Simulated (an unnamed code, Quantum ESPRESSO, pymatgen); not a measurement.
**Which functional reproduces the cell of Si3N4?**

A determination of Si3N4 (doi:10.1016/0272-8842(95)95885-L, 1995; from the Crystallography Open Database) has the symmetry P6_3/m by its coordinates and, in the standard setting, a = 7.6093 Å, c = 2.9079 Å; the temperature isn't stated. Of 1 other database entry left by a screen for date, conditions and known doubts (one for each paper, copies merged, outliers from papers on other subjects dropped), 1 agrees within 0.3 % on the edges; its volume differs by +0.3 %. The database also has entries of this formula in P31c, P6_3 and Fd-3m, which weren't examined. The runs start from another database entry of the same phase, not among these (a = 7.6044 Å, c = 2.9063 Å). The calculations give a static lattice, without the thermal and zero-point expansion that the measured cell holds, so a cell somewhat smaller than measured can be the better one. How near does each level of theory come, and at what cost?

Method: plane-wave DFT, scalar-relativistic, without spin-orbit coupling; levels PBE, LDA and PBEsol-D3(BJ), program as each step says, in the unnamed code.

## (1) The structure

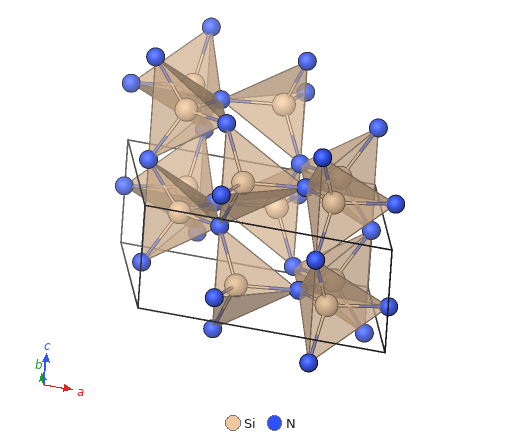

Start, viewed slightly off an axis; silicon light orange, nitrogen blue. 1×1×2 cells are drawn. Some periodic images of atoms are drawn too.

As a file:

```xyz
14
Lattice="7.6044 0.0000 0.0000 -3.8022 6.5856 0.0000 0.0000 0.0000 2.9063" Properties=species:S:1:pos:R:3 pbc="T T T"
Si    5.1801    1.1496    0.7266
Si    1.5945    5.0609    2.1797
Si    4.0188    3.9113    0.7266
Si   -1.3779    5.4360    2.1797
Si    2.2077    1.5247    0.7266
Si   -0.2166    2.6743    2.1797
N    -1.0237    2.1748    0.7266
N     5.2091    0.2009    2.1797
N     2.4306    4.6116    0.7266
N     4.8259    4.4108    2.1797
N    -1.4069    6.3847    0.7266
N     1.3716    1.9740    2.1797
N     3.8022    2.1952    0.7266
N     0.0000    4.3904    2.1797
```

## (2) PBE, the base run

The work starts with PBE at the base settings of this series. The cutoff is 420 eV.

Input file input.yaml:

```yaml
crystal:
  lattice:
    - [7.6044, 0.0, 0.0]
    - [-3.8022, 6.5856035805, 0.0]
    - [0.0, 0.0, 2.9063]
  atoms:
    - { symbol: Si, position: [0.768477, 0.174557, 0.25] }
    - { symbol: Si, position: [0.59392, 0.768477, 0.75] }
    - { symbol: Si, position: [0.825443, 0.59392, 0.25] }
    - { symbol: Si, position: [0.231523, 0.825443, 0.75] }
    - { symbol: Si, position: [0.40608, 0.231523, 0.25] }
    - { symbol: Si, position: [0.174557, 0.40608, 0.75] }
    - { symbol: "N", position: [0.0305, 0.33024, 0.25] }
    - { symbol: "N", position: [0.70026, 0.0305, 0.75] }
    - { symbol: "N", position: [0.66976, 0.70026, 0.25] }
    - { symbol: "N", position: [0.9695, 0.66976, 0.75] }
    - { symbol: "N", position: [0.29974, 0.9695, 0.25] }
    - { symbol: "N", position: [0.33024, 0.29974, 0.75] }
    - { symbol: "N", position: [0.6666666667, 0.3333333333, 0.25] }
    - { symbol: "N", position: [0.3333333333, 0.6666666667, 0.75] }
kpoints:
  mp_grid: { grid: [4, 4, 9] }
scf:
  occupations: { method: fermi_dirac, width: 0.05 }
hamiltonian:
  xc: pbe
  pseudopotentials: { kind: paw, paw: { folder: soft_1 } }
relax:
  f_tol: 0.01
  max_steps: 60
  cell: { stress_tol: 0.02 }
output:
  forces: true
  stress: true
```

The run is started by

```bash
$ dft run input.yaml --threads 4 --pin off --max-ram 8192MiB --backend cpu --events-out ev --progress --plain --runs-dir out
```

Numbers of over 12 decimals in the logs are rounded to 6 here.

What it wrote:

```text
Engine: dft, aarch64-unknown-linux-gnu
Pseudopotentials: kind: paw
Pseudopotential: Si, paw, valence charge 4, recommended cutoff 420 eV (normal), soft_1/Si.paw
Pseudopotential: N, paw, valence charge 5, recommended cutoff 420 eV (normal), soft_1/N.paw
Functional definition: PBE
  parameter kappa = 0.804
  parameter beta = 0.066725
  exchange = pbe_x(kappa = kappa, mu = beta*pi^2/3)
  correlation = pbe_c(beta = beta)
Crystal: 14 atoms, lattice volume = 145.546 Å³
Basis set: ecut = 420 eV, 2823 PW (Γ), exchange–correlation on 108×108×40 points (8 copies of the dense FFT grid, shifted against one another)
Bands: 46, of which v1, the nominal top of the filled ones, is band 32 counted from 1 (31 counted from 0)
Symmetry: 12 space group operations
Space group: P63/m (ITA 176), of the structure as read, at distance tolerance 5.3e-5 Å
k-points: 20 of 144
Non-local potential: Si, projectors of the file, l = 0: 2, l = 1: 2, l = 2: 1
Non-local potential: N, projectors of the file, l = 0: 2, l = 1: 2, l = 2: 1
PAW form: soft (Blöchl's): semilocal exchange-correlation on the pseudo side does not see the compensation charge
PAW one-centre angular grid: Si, 110 points (default); XC on 64 Gauss nodes
PAW one-centre angular grid: N, 110 points (default); XC on 64 Gauss nodes
Initial density: superposition of atomic densities (chi_scale 0.1, normalization cell, long waves kept (reshape's long-wave potential 0.02 eV rms))
Initial wavefunctions: pseudopotential atomic-orbital guess
Functional: x = pbe(κ = 0.804, μ = 0.219515), c = pbe(β = 0.066725)
SCF iter   1: F=—  HF=-6913.316770 eV  |F-HF|=—  |Δ(HF+E_count)|=         —  Δρ=1.57e-1  dr2=3.73e1  ethr=3.10e-3  ⟨swp⟩=7.3  Hψ=4559  notcnv=0  defer=5
preconditioner: auto → Resta (q_TF=auto, 2.379 Å⁻¹)  ε∞=3.5  [insulator: Δε(μ)=6.023 eV  Ē_g=15.531 eV  σ=0.050 eV  W_gap=1.00  n_scr=32 (ndim 8)  ℏωp=24.6 eV  f_vac=0.009  D(μ)=0.00/eV (n_scr^D=0)  ε∞_Penn≈3.5]
SCF iter   2: F=—  HF=-6902.036508 eV  |F-HF|=—  |Δ(HF+E_count)|=    1.13e1  Δρ=4.96e-2  dr2=2.09e0  ethr=3.10e-3  ⟨swp⟩=3.7  Hψ=2456  notcnv=0  defer=163
SCF iter   3: F=—  HF=-6901.781644 eV  |F-HF|=—  |Δ(HF+E_count)|=   2.55e-1  Δρ=2.49e-2  dr2=5.03e-1  ethr=3.10e-3  ⟨swp⟩=1.2  Hψ=994  notcnv=0  defer=163
SCF iter   4: F=—  HF=-6901.766222 eV  |F-HF|=—  |Δ(HF+E_count)|=   1.54e-2  Δρ=2.17e-3  dr2=8.59e-3  ethr=7.87e-4  ⟨swp⟩=2.1  Hψ=876  notcnv=0  defer=163
SCF iter   5: F=—  HF=-6901.773516 eV  |F-HF|=—  |Δ(HF+E_count)|=   7.29e-3  Δρ=1.51e-3  dr2=3.35e-3  ethr=1.34e-5  ⟨swp⟩=2.0  Hψ=1508  notcnv=0  defer=163
SCF iter   6: F=—  HF=-6901.773436 eV  |F-HF|=—  |Δ(HF+E_count)|=   8.05e-5  Δρ=4.09e-4  dr2=2.77e-4  ethr=5.23e-6  ⟨swp⟩=2.0  Hψ=1330  notcnv=0  defer=163
SCF iter   7: F=—  HF=-6901.773591 eV  |F-HF|=—  |Δ(HF+E_count)|=   1.56e-4  Δρ=8.27e-5  dr2=1.63e-5  ethr=4.32e-7  ⟨swp⟩=2.0  Hψ=1326  notcnv=0  defer=163
SCF iter   8: F=—  HF=-6901.773398 eV  |F-HF|=—  |Δ(HF+E_count)|=   1.93e-4  Δρ=2.06e-5  dr2=6.78e-7  ethr=2.55e-8  ⟨swp⟩=2.0  Hψ=1501  notcnv=0  defer=163
SCF iter   9: F=-6901.773400 eV  HF=-6901.773400 eV  |F-HF|=2.47e-8  |Δ(HF+E_count)|=   1.63e-6  Δρ=2.93e-6  dr2=1.16e-8  ethr=1.56e-10  ⟨swp⟩=5.2  Hψ=3413  notcnv=0
SCF 1 converged in 9 iterations: F = -6901.773400 eV  dr2 = 1.16e-8
  greatest PAW one-centre occupation: 0.794 electrons in one spin orbital (limit 2), on the N atom at site 13 (counted from 0), in its partial waves of l = 0
relax step   1: F+E_penalty+E_count = -6901.77340002 eV  Δ(F+E_penalty+E_count) = +0.000e0 eV  max|allowed force component| = 4.573e-2 eV/Å  Δτ_max = 0.0000 Å  P = +5.536 GPa  Ω = 145.546 Å³  (9 SCF iters, dr2 threshold 1.00e-7 eV, accepted)
[...]
relax step   2: F+E_penalty+E_count = -6901.81225524 eV  Δ(F+E_penalty+E_count) = -3.886e-2 eV  max|allowed force component| = 3.039e-2 eV/Å  Δτ_max = 0.0039 Å  P = +2.697 GPa  Ω = 147.184 Å³  energy of the carried Pulay correction = -2.533e-3 eV  (5 SCF iters, dr2 threshold 1.40e-6 eV, accepted)
[...]
relax step   3: F+E_penalty+E_count = -6901.82320192 eV  Δ(F+E_penalty+E_count) = -1.095e-2 eV  max|allowed force component| = 8.323e-3 eV/Å  Δτ_max = 0.0010 Å  P = +0.100 GPa  Ω = 148.726 Å³  energy of the carried Pulay correction = -4.893e-3 eV  (5 SCF iters, dr2 threshold 1.40e-6 eV, accepted)
[...]
relax step   4: F+E_penalty+E_count = -6901.82316822 eV  Δ(F+E_penalty+E_count) = +3.370e-5 eV  max|allowed force component| = 3.450e-3 eV/Å  Δτ_max = 0.0007 Å  P = +0.004 GPa  Ω = 148.778 Å³  energy of the carried Pulay correction = -4.973e-3 eV  (5 SCF iters, dr2 threshold 3.14e-8 eV, accepted)
[...]
relax step   5: F+E_penalty+E_count = -6901.82883744 eV  Δ(F+E_penalty+E_count) = -5.669e-3 eV  max|allowed force component| = 3.429e-3 eV/Å  Δτ_max = 0.0000 Å  P = +0.073 GPa  Ω = 148.778 Å³  stress off target by 8.88e-2 GPa  SCF on the basis re-selected at this cell (its energy is not comparable with the rows above)  (7 SCF iters)
[...]
relax step   6: F+E_penalty+E_count = -6901.82878750 eV  Δ(F+E_penalty+E_count) = +4.993e-5 eV  max|allowed force component| = 4.636e-4 eV/Å  Δτ_max = 0.0004 Å  P = +0.000 GPa  Ω = 148.821 Å³  energy of the carried Pulay correction = -6.485e-5 eV  (4 SCF iters, dr2 threshold 1.97e-8 eV, accepted)
[...]
relax step   7: F+E_penalty+E_count = -6901.82891073 eV  Δ(F+E_penalty+E_count) = -1.232e-4 eV  max|allowed force component| = 4.611e-4 eV/Å  Δτ_max = 0.0000 Å  P = +0.001 GPa  Ω = 148.821 Å³  stress off target by 3.25e-3 GPa  SCF on the basis re-selected at this cell (its energy is not comparable with the rows above)  (7 SCF iters)
basis re-selected at this cell: Δ(F+E_penalty+E_count) = -1.232e-4 eV, ΔP = +0.001 GPa vs the last step (what re-selecting the basis moved, of the pressure what is left beyond the Pulay correction that the steps carried, after the strain that the cell walked since its last selection, with what the two solves' SCF thresholds leave and, on support functions, any second-order correction that the steps lacked; it is no m [...]
SCF converged after 7 iterations
Free energy (F): -6901.828911 eV
Harris-Foulkes:  -6901.828911 eV  (|F-HF|=2.73e-12)
Internal energy: -6901.828911 eV  (E = F + TS)
E sigma→0 (E₀):  -6901.828911 eV
Fermi energy:    10.167733 eV
--- Per-component energies (eV) ---
  E_band       = 50.515493
  E_kinetic    = 1327.800461
  E_local      = -2044.065211  (includes V_loc(G=0)·N_el)
  E_nonlocal   = 403.914780
  E_hartree    = 722.355732
  E_xc         = -826.262244
  E_vxc        = -905.483272  (∫ρ·V_xc dr)
  E_paw        = -4097.937001  (= ΣΔE_a)
  E_vpaw       = -176.369951  (= ΣTr[D̂ρ^β])
  E_aug_tail   = 0.007233  (compensation charges beyond the density's cutoff)
  E_ewald      = -2387.642661
  E_smearing   = -0.000000  (= −TS)
  E_closure    = 0.000000  (closes the sum)
  Σ components = -6901.828911   (vs F -6901.828911, Δ=0.00e0)
--- Forces (eV/Å), atoms counted from 1 ---
  atom   1  Si    -0.00040996    -0.00021204    -0.00000000
  atom   2  Si    -0.00002135    -0.00046106     0.00000000
  atom   3  Si     0.00038861    -0.00024902    -0.00000000
  atom   4  Si     0.00040996     0.00021204     0.00000000
  atom   5  Si     0.00002135     0.00046106    -0.00000000
  atom   6  Si    -0.00038861     0.00024902     0.00000000
  atom   7  N      0.00029576     0.00015354     0.00000000
  atom   8  N      0.00001491     0.00033290    -0.00000000
  atom   9  N     -0.00028085     0.00017937    -0.00000000
  atom  10  N     -0.00029576    -0.00015354    -0.00000000
  atom  11  N     -0.00001491    -0.00033290     0.00000000
  atom  12  N      0.00028085    -0.00017937     0.00000000
  atom  13  N      0.00000000     0.00000000     0.00000000
  atom  14  N     -0.00000000    -0.00000000    -0.00000000
  max |Σ_I F_I| component: 2.31e-18 eV/Å
--- Stress (GPa, compression-positive) ---
       -0.000202       0.000002       0.000000
       -0.000002      -0.000202       0.000000
        0.000000       0.000000       0.003254
  P = ⅓ Tr σ = 0.0010 GPa (0.010 kbar)
--- Relaxed structure (5 steps of the walk, 5 accepted, 2 SCFs on fresh bases) ---
  F+E_penalty+E_count = -6901.82891073 eV   max|allowed force component| = 4.611e-4 eV/Å   (the final SCF, on the basis selected at the relaxed cell)
  cell:  # Å, volume = 148.8207 Å³
    - [7.663192, -2.870145110754716e-19, 0]
    - [-3.831596, 6.636519, 0]
    - [0, 0, 2.926264]
  atoms:
    - { symbol: Si, position: [0.768902, 0.175004, 0.25] }
    - { symbol: Si, position: [0.593898, 0.768902, 0.75] }
    - { symbol: Si, position: [0.824996, 0.593898, 0.25] }
    - { symbol: Si, position: [0.231098, 0.824996, 0.75] }
    - { symbol: Si, position: [0.406102, 0.231098, 0.25] }
    - { symbol: Si, position: [0.175004, 0.406102, 0.75] }
    - { symbol: N, position: [0.030827, 0.330000, 0.25] }
    - { symbol: N, position: [0.700827, 0.030827, 0.75] }
    - { symbol: N, position: [0.670000, 0.700827, 0.25] }
    - { symbol: N, position: [0.969173, 0.670000, 0.75] }
    - { symbol: N, position: [0.299173, 0.969173, 0.25] }
    - { symbol: N, position: [0.330000, 0.299173, 0.75] }
    - { symbol: N, position: [0.666667, 0.333333, 0.25] }
    - { symbol: N, position: [0.333333, 0.666667, 0.75] }
```

Elapsed: 14 s, on 4 threads of Arm Neoverse V2, shared host; peak memory 0.53 GiB; 50 s of CPU time.

Step by step:

| step | energy less that of the first step (eV) | largest force component (eV/Å) | pressure (GPa) | volume (Å³) |
| --- | --- | --- | --- | --- |
| 1 | 0.0000 | 0.0457 | 5.54 | 145.55 |
| 2 | -0.0389 | 0.0304 | 2.70 | 147.18 |
| 3 | -0.0498 | 0.0083 | 0.10 | 148.73 |
| 4 | -0.0498 | 0.0034 | 0.00 | 148.78 |
| 5* | -0.0554 | 0.0034 | 0.07 | 148.78 |
| 6 | -0.0554 | 0.0005 | 0.00 | 148.82 |
| 7* | -0.0555 | 0.0005 | 0.00 | 148.82 |

Relaxation steps marked * repeat the geometry before them on a plane-wave basis chosen anew for their cell, so energy and pressure can jump there.

Forces are held to the 12 operations that the run works with; a distortion that breaks them can't arise in this run.

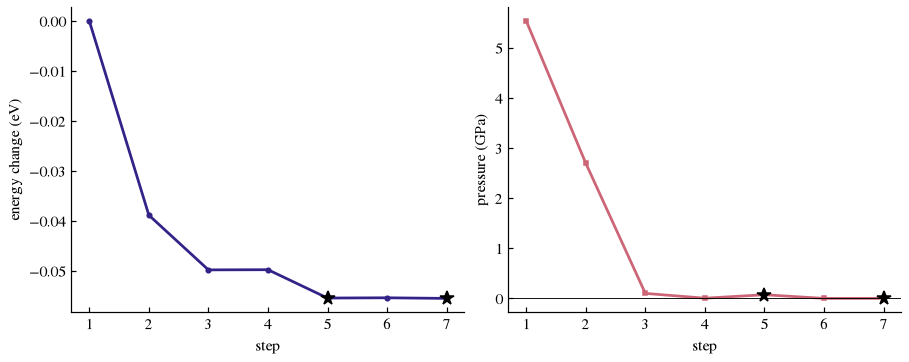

Energy and pressure along the relaxation. Stars mark steps on a basis chosen anew.

| conventional cell, symmetrised | before | after | change |
| --- | --- | --- | --- |
| a (Å) | 7.604 | 7.663 | +0.8 % |
| b (Å) | 7.604 | 7.663 | +0.8 % |
| c (Å) | 2.906 | 2.926 | +0.7 % |
| volume (Å³/atom) | 10.40 | 10.63 | +2.2 % |

The relaxed structure:

```
Si N
1.0
     7.66319    0.00000    0.00000
    -3.83160    6.63652    0.00000
     0.00000    0.00000    2.92626
Si N
6 8
Cartesian
  5.2217 1.1614 0.7316
  1.6050 5.1028 2.1947
  4.0465 3.9414 0.7316
  -1.3901 5.4751 2.1947
  2.2266 1.5337 0.7316
  -0.2149 2.6951 2.1947
  -1.0282 2.1901 0.7316
  5.2525 0.2046 2.1947
  2.4491 4.6510 0.7316
  4.8598 4.4465 2.1947
  -1.4209 6.4319 0.7316
  1.3825 1.9855 2.1947
  3.8316 2.2122 0.7316
  0.0000 4.4243 2.1947
```

Conventional cell: a = 7.6632 Å (+0.71 %), c = 2.9263 Å (+0.63 %); volume 10.630 Å³ an atom.

PBE: volume error +2.1 %.

## (3) LDA

LDA binds too strongly as a rule, so it should give a small cell.

Changes to input.yaml since step 2:

```diff
@@ -25,4 +25,4 @@
 hamiltonian:
-  xc: pbe
-  pseudopotentials: { kind: paw, paw: { folder: soft_1 } }
+  xc: lda
+  pseudopotentials: { kind: paw, paw: { folder: soft_1 }, xc_functional: pbe }
 relax:
```

What it wrote:

```text
[...]
Crystal: 14 atoms, lattice volume = 145.546 Å³
Basis set: ecut = 420 eV, 2823 PW (Γ)
Bands: 46, of which v1, the nominal top of the filled ones, is band 32 counted from 1 (31 counted from 0)
Symmetry: 12 space group operations
[...]
k-points: 20 of 144
[...]
- { symbol: N, position: [0.029498, 0.330134, 0.25] }
    - { symbol: N, position: [0.699365, 0.029498, 0.75] }
    - { symbol: N, position: [0.669866, 0.699365, 0.25] }
    - { symbol: N, position: [0.970502, 0.669866, 0.75] }
    - { symbol: N, position: [0.300635, 0.970502, 0.25] }
    - { symbol: N, position: [0.330134, 0.300635, 0.75] }
    - { symbol: N, position: [0.666667, 0.333333, 0.25] }
    - { symbol: N, position: [0.333333, 0.666667, 0.75] }
[key lines of the parts left out:]
SCF converged after 5 iterations
Free energy (F): -6660.720129 eV
Fermi energy:    10.301066 eV
P = ⅓ Tr σ = -0.0009 GPa (-0.009 kbar)
```

Run time: 12 s. Hardware: 4 threads; peak memory 0.5 GiB.

The PAW files were generated with PBE; the program regenerates their frozen core and local potential for this functional.

Conventional cell: a = 7.5736 Å (-0.47 %), c = 2.8914 Å (-0.57 %); volume 10.259 Å³ an atom.

LDA: volume error -1.5 %, against +2.1 % for PBE; the edges move by 1.19 % at most.

(Continued in part 2 of 2.)

[Logs are printed without paths, hosts, clocks, repeated set-up lines and the standing remarks that a program may print on its own settings, such as how far it seeks lower states.]

[Hosts, paths, dates, database ids (printed as entryN), source tags and the programs' standing remarks are cut or masked in the printed files.]

[Quantum ESPRESSO's closing line is left out.]

[This study's Quantum ESPRESSO runs used version 7.5.]
